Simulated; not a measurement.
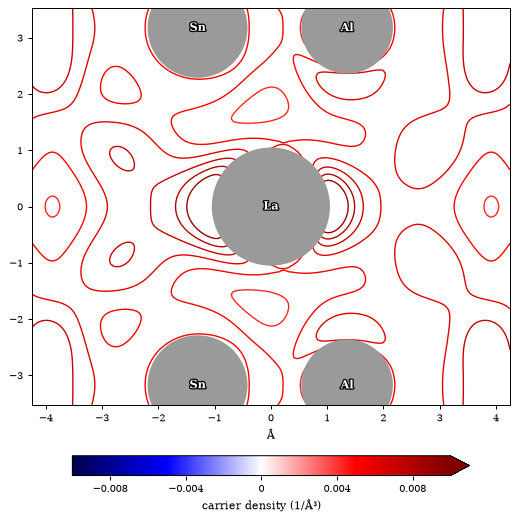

La2Al3Sn. Where the extra electron sits when 0.5 electron is added to the 6-atom cell of the calculation (uniform compensating background, atoms fixed); the change of density for each carrier, counted positive where the carrier is: a map on the (11̄0) plane of the conventional cell, with grey discs over the atomic cores. Cores are masked to 1.0 Å (La), 0.8 Å (Al) and 0.9 Å (Sn).

Space group Pmm2; the calculation finds a residual pressure of about −2 GPa at this fixed cell. The cell comes from a database of computed structures, not from a measurement.

Method: DFT PBEsol, scalar-relativistic, plane waves, PAW.

Core electrons are frozen (PAW), so the fields are smoothed inside the atomic spheres.

**Where does the doped charge go?**

The added electron is spread through the whole cell, and no element is preferred much beyond its share of the volume; the electrons' screening of the uniform background evens it out.
Over the whole cell, outside the cores, it is densest at the edge of the masked core of La.
The counter-flow of charge adds up to under 0.1 e for each carrier.
These are shares of the net change, screening included; the states that take the carrier can be more concentrated.
This is very heavy doping, far beyond the dilute limit.

Run times: 2.2 min (electron) and 2.2 min (base cell), on 2 threads of Arm Neoverse N1 (shared host).
